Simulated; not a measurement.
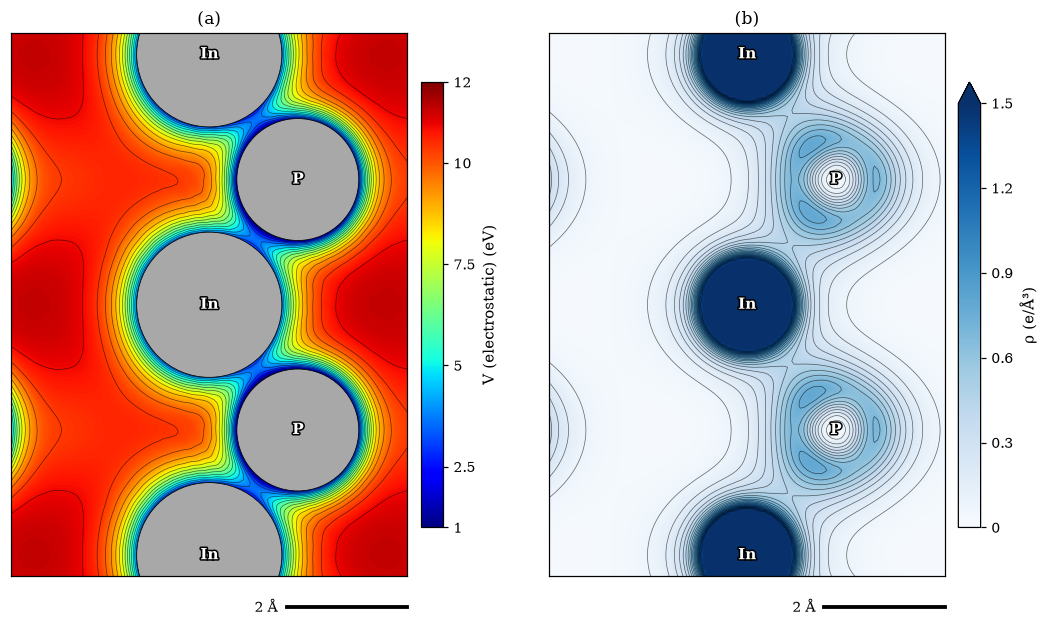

*InP. (a) electrostatic potential energy of an electron; (b) valence charge density (pseudo) on the (011) plane of the conventional cell. Grey discs cover the atomic cores in the potential map.*

Space group F-43m.

Level of theory: DFT PBE, plane waves, PAW.

The density is the valence pseudo-density of a PAW calculation; it isn't the true density close to the nuclei.

Q: Describe what can be read from this map.

A: Atoms in the plane: In and P. In–P (2.54 Å): the density is about 0.46 e/Å³ at the midpoint. Between the atoms the lowest density in this plane is 0.01 e/Å³. Outside the cores the potential energy rises away from the atoms and is highest about 2.5 Å from the nearest atoms; its zero is arbitrary.

Q: Metal or insulator at this level of theory?

A: It is gapped, with a Kohn–Sham gap of 0.71 eV on the k-point mesh, an upper bound to the gap of this method.

Run time: the run behind this (2 atoms in its input) needed 0.87 s of wall time on one thread of Arm Neoverse V2. The host was shared, and the program was a development build.
